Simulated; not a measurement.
# Preparing HfP2O7 (P-1) as a host crystal, part 4 of 4

Before any defect goes in: HfP2O7 (P-1) at rest, and how it screens a charge.

Plane-wave PAW DFT, PBEsol; relaxation of the host's cell and atoms; PAW set soft_1 (the session's first sound run).

So far. Step 3 (Dielectric tensors of the host): The principal values of the electronic dielectric tensor are 2.68, 2.80 and 2.93. The principal values of the static dielectric tensor are 6.71, 7.57 and 8.17.

**7. Defect free supercell relaxed from displaced atoms**

This step: plane-wave PAW DFT, PBEsol; relaxation of the defect-free supercell from random displacements, a test of the host's stability; PAW set soft_1.

Contents of pristine.rattled/input.yaml:

```yaml
crystal:
  lattice:
    - [3.1612825454, 6.8959811992, -0.0077101195]
    - [-6.9500629078, 6.862237442, 0.0104790769]
    - [-0.6441564395, -0.4415716969, 8.4384748099]
  atoms:
    - { symbol: Hf, position: [0.0, 0.0, 0.0] }
    - { symbol: Hf, position: [0.5, 0.5, 0.0] }
    - { symbol: Hf, position: [0.0, 0.5, 0.5] }
    - { symbol: Hf, position: [0.5, 0.0, 0.5] }
    - { symbol: P, position: [0.3125829477, 0.8198524297, 0.7600230662] }
    - { symbol: P, position: [0.8125829477, 0.3198524297, 0.7600230662] }
    - { symbol: P, position: [0.43879593, 0.3126212309, 0.6890951109] }
    - { symbol: P, position: [0.93879593, 0.8126212309, 0.6890951109] }
    - { symbol: P, position: [0.06120407, 0.1873787691, 0.3109048891] }
    - { symbol: P, position: [0.56120407, 0.6873787691, 0.3109048891] }
    - { symbol: P, position: [0.1874170523, 0.6801475703, 0.2399769338] }
    - { symbol: P, position: [0.6874170523, 0.1801475703, 0.2399769338] }
    - { symbol: O, position: [0.2476314729, 0.9242839768, 0.892516095] }
    - { symbol: O, position: [0.7476314729, 0.4242839768, 0.892516095] }
    - { symbol: O, position: [0.4144263494, 0.3595149656, 0.8593386367] }
    - { symbol: O, position: [0.9144263494, 0.8595149656, 0.8593386367] }
    - { symbol: O, position: [0.3969238108, 0.6616858094, 0.8228645361] }
    - { symbol: O, position: [0.8969238108, 0.1616858094, 0.8228645361] }
    - { symbol: O, position: [0.4658779786, 0.152134425, 0.6721901893] }
    - { symbol: O, position: [0.9658779786, 0.652134425, 0.6721901893] }
    - { symbol: O, position: [0.4428242468, 0.8620467455, 0.6575286773] }
    - { symbol: O, position: [0.9428242468, 0.3620467455, 0.6575286773] }
    - { symbol: O, position: [0.1292477803, 0.8348884645, 0.6409344852] }
    - { symbol: O, position: [0.6292477803, 0.3348884645, 0.6409344852] }
    - { symbol: O, position: [0.282464991, 0.4108614352, 0.5718625111] }
    - { symbol: O, position: [0.782464991, 0.9108614352, 0.5718625111] }
    - { symbol: O, position: [0.217535009, 0.0891385648, 0.4281374889] }
    - { symbol: O, position: [0.717535009, 0.5891385648, 0.4281374889] }
    - { symbol: O, position: [0.3707522197, 0.6651115355, 0.3590655148] }
    - { symbol: O, position: [0.8707522197, 0.1651115355, 0.3590655148] }
    - { symbol: O, position: [0.0571757532, 0.6379532545, 0.3424713227] }
    - { symbol: O, position: [0.5571757532, 0.1379532545, 0.3424713227] }
    - { symbol: O, position: [0.0341220214, 0.347865575, 0.3278098107] }
    - { symbol: O, position: [0.5341220214, 0.847865575, 0.3278098107] }
    - { symbol: O, position: [0.1030761892, 0.8383141906, 0.1771354639] }
    - { symbol: O, position: [0.6030761892, 0.3383141906, 0.1771354639] }
    - { symbol: O, position: [0.0855736506, 0.1404850344, 0.1406613633] }
    - { symbol: O, position: [0.5855736506, 0.6404850344, 0.1406613633] }
    - { symbol: O, position: [0.2523685271, 0.5757160232, 0.107483905] }
    - { symbol: O, position: [0.7523685271, 0.0757160232, 0.107483905] }
basis:
  ecutwfc: 420
  xc_grid: 2
hamiltonian:
  xc: pbesol
  pseudopotentials: { kind: paw, paw: { folder: soft_1 }, xc_functional: pbe }
kpoints:
  mp_grid: { grid: [1, 1, 1], shift: [0.25, 0.25, 0.25] }
scf:
  occupations: { method: fermi_dirac, width: 0.01 }
  max_iter: 80
output:
  forces: true
relax:
  f_tol: 0.01
  max_steps: 120
  random_displacement: { amplitude: 0.08, seed: 1018 }
checkpoint:
  write: "../pristine.rattled.run"
  compress: false
  write_wavefunctions: false
  write_every: 100000
```

On the command line:

```
dft run input.yaml --threads 8 --pin off --max-ram 15073MiB --backend cpu --events-out ev --progress --plain --runs-dir out
```

Numbers of over 12 decimals in the logs are rounded to 6 here.

Output:

```text
[...]
Crystal: 40 atoms, lattice volume = 587.405 Å³
Basis set: ecut = 420 eV, 11479 PW (Γ), exchange–correlation on 108×144×120 points (8 copies of the dense FFT grid, shifted against one another)
Bands: 196, of which v1, the nominal top of the filled ones, is band 156 counted from 1 (155 counted from 0)
Symmetry: 1 space group operations
k-points: 1
[...]
SCF iter   1: F=—  HF=-84095.965359 eV  |F-HF|=—  |Δ(HF+E_count)|=         —  Δρ=1.17e-1  dr2=1.65e2  ethr=3.10e-3  ⟨swp⟩=6.0  Hψ=812  notcnv=0  defer=17
[...]
SCF iter  12: F=-84052.075669 eV  HF=-84052.075668 eV  |F-HF|=2.71e-7  |Δ(HF+E_count)|=   4.19e-6  Δρ=8.96e-6  dr2=6.93e-7  ethr=8.01e-10  ⟨swp⟩=5.0  Hψ=683  notcnv=0
SCF 1 converged in 12 iterations: F = -84052.075669 eV  dr2 = 6.93e-7
[...]
relax step   1: F+E_penalty+E_count = -84052.07566855 eV  Δ(F+E_penalty+E_count) = +0.000e0 eV  max|allowed force component| = 9.423e0 eV/Å  Δτ_max = 0.0000 Å  (12 SCF iters, dr2 threshold 2.50e-6 eV, accepted)
[...]
relax step   2: F+E_penalty+E_count = -84054.96968117 eV  Δ(F+E_penalty+E_count) = -2.894e0 eV  max|allowed force component| = 4.048e0 eV/Å  Δτ_max = 0.1080 Å  (7 SCF iters, dr2 threshold 1.00e-4 eV, accepted)
relax step   3: F+E_penalty+E_count = -84056.13182806 eV  Δ(F+E_penalty+E_count) = -1.162e0 eV  max|allowed force component| = 7.950e-1 eV/Å  Δτ_max = 0.2000 Å  (7 SCF iters, dr2 threshold 1.00e-4 eV, accepted)
relax step   4: F+E_penalty+E_count = -84056.31118587 eV  Δ(F+E_penalty+E_count) = -1.794e-1 eV  max|allowed force component| = 1.880e-1 eV/Å  Δτ_max = 0.1379 Å  (7 SCF iters, dr2 threshold 3.95e-5 eV, accepted)
relax step   5: F+E_penalty+E_count = -84056.32650564 eV  Δ(F+E_penalty+E_count) = -1.532e-2 eV  max|allowed force component| = 2.455e-2 eV/Å  Δτ_max = 0.0525 Å  (7 SCF iters, dr2 threshold 2.21e-6 eV, accepted)
SCF iter   1: F=—  HF=-84056.326739 eV  |F-HF|=—  |Δ(HF+E_count)|=         —  Δρ=6.39e-4  dr2=1.39e-3  ethr=4.35e-6  ⟨swp⟩=4.0  Hψ=397  notcnv=0  defer=29
[...]
SCF iter   7: F=-84056.326926 eV  HF=-84056.326926 eV  |F-HF|=4.66e-10  |Δ(HF+E_count)|=   1.03e-8  Δρ=1.37e-6  dr2=1.03e-8  ethr=3.21e-11  ⟨swp⟩=4.0  Hψ=624  notcnv=0
SCF 6 converged in 7 iterations: F = -84056.326926 eV  dr2 = 1.03e-8
relax step   6: F+E_penalty+E_count = -84056.32692563 eV  Δ(F+E_penalty+E_count) = -4.200e-4 eV  max|allowed force component| = 5.803e-3 eV/Å  Δτ_max = 0.0066 Å  (7 SCF iters, accepted)
SCF converged after 7 iterations
Free energy (F): -84056.326926 eV
[...]
Internal energy: -84056.326926 eV  (E = F + TS)
E sigma→0 (E₀):  -84056.326926 eV
Fermi energy:    5.739641 eV
[...]
--- Forces (eV/Å), atoms counted from 1 ---
  atom   1  Hf     0.00180843    -0.00000055     0.00022136
  atom   2  Hf     0.00028508     0.00031511     0.00027616
  atom   3  Hf    -0.00072224     0.00072630    -0.00074178
  atom   4  Hf    -0.00003810    -0.00086314     0.00079463
  atom   5  P      0.00240895     0.00020515     0.00305069
  atom   6  P      0.00222599    -0.00025917     0.00385640
  atom   7  P      0.00388333    -0.00396611     0.00580323
  atom   8  P      0.00332262    -0.00343753     0.00451605
  atom   9  P     -0.00332298     0.00531528    -0.00456117
  atom  10  P     -0.00363583     0.00376667    -0.00476499
  atom  11  P     -0.00032845     0.00043583    -0.00169517
  atom  12  P     -0.00137657    -0.00124053    -0.00220923
  atom  13  O     -0.00051526     0.00067600    -0.00057356
  atom  14  O     -0.00100546     0.00022965    -0.00119964
  atom  15  O     -0.00131580    -0.00015893    -0.00158279
  atom  16  O     -0.00208915     0.00181945    -0.00113761
  atom  17  O     -0.00281874     0.00103383    -0.00345549
  atom  18  O     -0.00139200     0.00144662    -0.00309100
  atom  19  O     -0.00146841     0.00137978     0.00156436
  atom  20  O     -0.00115903     0.00168622     0.00253514
  atom  21  O     -0.00099335     0.00103266    -0.00114283
  atom  22  O     -0.00195340     0.00141791    -0.00210965
  atom  23  O      0.00019315     0.00010325    -0.00174493
  atom  24  O      0.00014147     0.00053375    -0.00231946
  atom  25  O     -0.00315293     0.00049334    -0.00339336
  atom  26  O     -0.00372013     0.00037311    -0.00183183
  atom  27  O      0.00420914    -0.00056734     0.00371995
  atom  28  O      0.00386145    -0.00057679     0.00205556
  atom  29  O     -0.00108530     0.00058092     0.00210855
  atom  30  O     -0.00012644     0.00119294     0.00155859
  atom  31  O     -0.00004683    -0.00217837     0.00130740
  atom  32  O      0.00034994    -0.00075783     0.00186487
  atom  33  O      0.00314476    -0.00249201    -0.00333914
  atom  34  O      0.00305985    -0.00309979    -0.00329497
  atom  35  O      0.00181610    -0.00105726     0.00122066
  atom  36  O      0.00112818    -0.00161028     0.00132602
  atom  37  O      0.00172710    -0.00075181     0.00124124
  atom  38  O      0.00147943    -0.00192550     0.00070455
  atom  39  O     -0.00209310    -0.00028978     0.00238873
  atom  40  O     -0.00069496     0.00045774     0.00208571
  max |Σ_I F_I| component: 1.13e-5 eV/Å
--- Relaxed structure (6 steps of the walk, 6 accepted, 0 SCFs on fresh bases) ---
  F+E_penalty+E_count = -84056.32692563 eV   max|allowed force component| = 5.803e-3 eV/Å
  atoms:
    - { symbol: Hf, position: [0.000505, -0.000151, 0.000432] }
    - { symbol: Hf, position: [0.500728, 0.499879, 0.000446] }
    - { symbol: Hf, position: [0.000594, 0.499835, 0.500448] }
    - { symbol: Hf, position: [0.500573, -9.387479741802471e-5, 0.500437] }
    - { symbol: P, position: [0.312872, 0.819947, 0.760335] }
    - { symbol: P, position: [0.812928, 0.319915, 0.760313] }
    - { symbol: P, position: [0.439500, 0.312572, 0.689477] }
    - { symbol: P, position: [0.939430, 0.812521, 0.689452] }
    - { symbol: P, position: [0.061641, 0.187173, 0.311407] }
    - { symbol: P, position: [0.561744, 0.687209, 0.311442] }
    - { symbol: P, position: [0.188329, 0.679750, 0.240505] }
    - { symbol: P, position: [0.688269, 0.179775, 0.240528] }
    - { symbol: O, position: [0.247918, 0.924894, 0.892394] }
    - { symbol: O, position: [0.748111, 0.424894, 0.892371] }
    - { symbol: O, position: [0.415440, 0.359362, 0.859847] }
    - { symbol: O, position: [0.915274, 0.859308, 0.859814] }
    - { symbol: O, position: [0.396053, 0.661873, 0.823561] }
    - { symbol: O, position: [0.895855, 0.161837, 0.823546] }
    - { symbol: O, position: [0.466515, 0.152045, 0.672632] }
    - { symbol: O, position: [0.966419, 0.652003, 0.672602] }
    - { symbol: O, position: [0.443511, 0.861532, 0.657842] }
    - { symbol: O, position: [0.943701, 0.361348, 0.657842] }
    - { symbol: O, position: [0.129555, 0.835013, 0.641035] }
    - { symbol: O, position: [0.629573, 0.335114, 0.640999] }
    - { symbol: O, position: [0.282850, 0.410909, 0.572578] }
    - { symbol: O, position: [0.782851, 0.910876, 0.572500] }
    - { symbol: O, position: [0.218315, 0.088865, 0.428307] }
    - { symbol: O, position: [0.718321, 0.588891, 0.428418] }
    - { symbol: O, position: [0.371653, 0.664643, 0.359821] }
    - { symbol: O, position: [0.871609, 0.164554, 0.359874] }
    - { symbol: O, position: [0.057702, 0.638146, 0.342992] }
    - { symbol: O, position: [0.557506, 0.138309, 0.342986] }
    - { symbol: O, position: [0.034571, 0.347709, 0.328268] }
    - { symbol: O, position: [0.534698, 0.847742, 0.328286] }
    - { symbol: O, position: [0.105187, 0.837840, 0.177337] }
    - { symbol: O, position: [0.605360, 0.337865, 0.177341] }
    - { symbol: O, position: [0.085734, 0.140398, 0.141034] }
    - { symbol: O, position: [0.585963, 0.640401, 0.141091] }
    - { symbol: O, position: [0.253284, 0.574812, 0.108430] }
    - { symbol: O, position: [0.753095, 0.074798, 0.108465] }
```

Wall time 16 s (8 threads of AMD EPYC 7B13 (Zen 3), shared host); peak memory 1.1 GiB; 1.8 min of CPU time.

The steps of the relaxation:

| step | energy less that of the first step (eV) | largest force component (eV/Å) |
| --- | --- | --- |
| 1 | 0.0000 | 9.4226 |
| 2 | -2.8940 | 4.0478 |
| 3 | -4.0562 | 0.7950 |
| 4 | -4.2355 | 0.1880 |
| 5 | -4.2508 | 0.0245 |
| 6 | -4.2513 | 0.0058 |

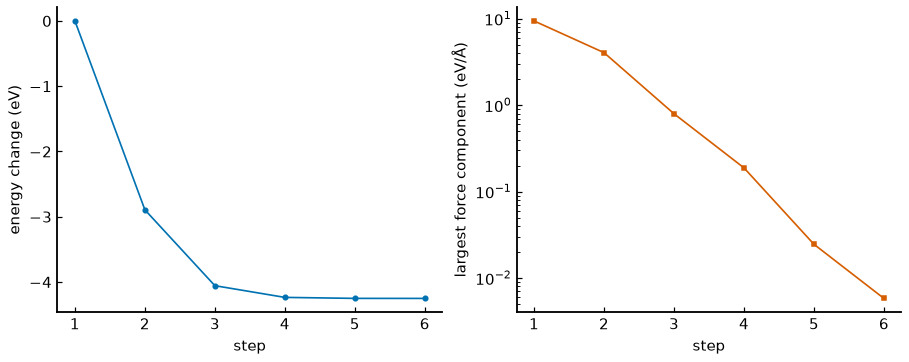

Energy and largest force along the relaxation.

The atoms that moved most (Å, from the sites as typed, ahead of the random displacement, the mean shift of all atoms taken out):

| atom | dx | dy | dz | length |
| --- | --- | --- | --- | --- |
| O36 | 0.008 | 0.010 | -0.002 | 0.012 |
| O18 | -0.007 | -0.010 | 0.002 | 0.012 |
| O35 | 0.007 | 0.008 | -0.002 | 0.011 |
| O17 | -0.007 | -0.008 | 0.002 | 0.011 |
| O14 | -0.005 | 0.005 | -0.005 | 0.009 |
| O40 | 0.005 | -0.005 | 0.005 | 0.009 |
| O13 | -0.006 | 0.003 | -0.005 | 0.008 |
| O39 | 0.006 | -0.003 | 0.004 | 0.008 |

Final coordinates:

```xyz
40
Lattice="3.1613 6.8960 -0.0077 -6.9501 6.8622 0.0105 -0.6442 -0.4416 8.4385" Properties=species:S:1:pos:R:3 pbc="T T T"
Hf    0.0024    0.0023    0.0036
Hf   -1.8915    6.8831    0.0051
Hf   -3.7944    3.2131    4.2283
Hf    1.2607    3.2303    4.2191
P    -5.1994    7.4485    6.4222
P    -0.1433    7.4655    6.4130
P    -1.2271    4.8713    5.8180
P    -3.1214   11.7496    5.8192
P    -1.3066    1.5720    2.6293
P    -3.2009    8.4520    2.6310
P    -4.2839    5.8571    2.0352
P     0.7714    5.8737    2.0263
O    -6.2192    7.6624    7.5382
O    -1.1629    7.6806    7.5289
O    -1.7381    4.9512    7.2564
O    -3.6327   11.8288    7.2575
O    -3.8785    6.9094    6.9535
O     1.1768    6.9247    6.9443
O    -0.0152    3.9634    5.6740
O    -1.9096   10.8416    5.6751
O    -5.0094    8.6800    5.5568
O     0.0482    8.6969    5.5477
O    -5.8068    6.3404    5.4171
O    -0.7517    6.3581    5.4077
O    -2.3305    4.5175    4.8338
O    -4.2246   11.3964    4.8345
O    -0.2034    1.9262    3.6135
O    -2.0980    8.8055    3.6158
O    -3.6762    6.9650    3.0404
O     1.3799    6.9809    3.0318
O    -4.4737    4.6256    2.9006
O     0.5802    4.6422    2.8914
O    -2.5188    2.4795    2.7735
O    -4.4130    9.3597    2.7750
O    -5.6047    6.3965    1.5044
O    -0.5487    6.4148    1.4954
O    -0.7956    1.4924    1.1909
O    -2.6893    8.3731    1.1928
O    -3.2641    5.6433    0.9191
O     1.7910    5.6587    0.9103
```

The relaxation ends 106 meV an atom lower than the displaced start, with a largest force component of 0.0058 eV/Å.

**8. Outcome**

- primitive cell vectors, lengths: 5.056, 7.135, 8.475 Å
- electronic dielectric constant: principal values (2.68, 2.80, 2.93)
- static dielectric constant: principal values (6.71, 7.57, 8.17)
- gap on the k-mesh of the response run (PBEsol): 5.42 eV
- supercell relaxed in its symmetry less the displaced and relaxed one: 0.000 eV
- energy an atom at one point at (¼, ¼, ¼) less that on the dense mesh: 0.001 eV

**Reading.** Step 7: The energy fell by 4.251 eV from the randomly displaced start; against the sites as typed, O36 ends farthest off, by 0.01 Å, once the mean shift is taken out. The displaced cell ends within 0.01 eV of the symmetric one relaxed in its symmetry, so no lower structure shows in this supercell. The k-mesh can miss the band edges, so this gap is an upper bound at this level. All at zero temperature.

[Logs are printed without paths, hosts, clocks, repeated set-up lines and the standing remarks that a program may print on its own settings, such as how far it seeks lower states.]

[Hosts, paths, dates, database ids (printed as entryN), source tags and the programs' standing remarks are cut or masked in the printed files.]

[Runs of the host that timed out are not shown.]

[For some hosts the program warned that the k-mesh of the response run may be too coarse for force constants and the static dielectric constant; such warnings are not always shown.]
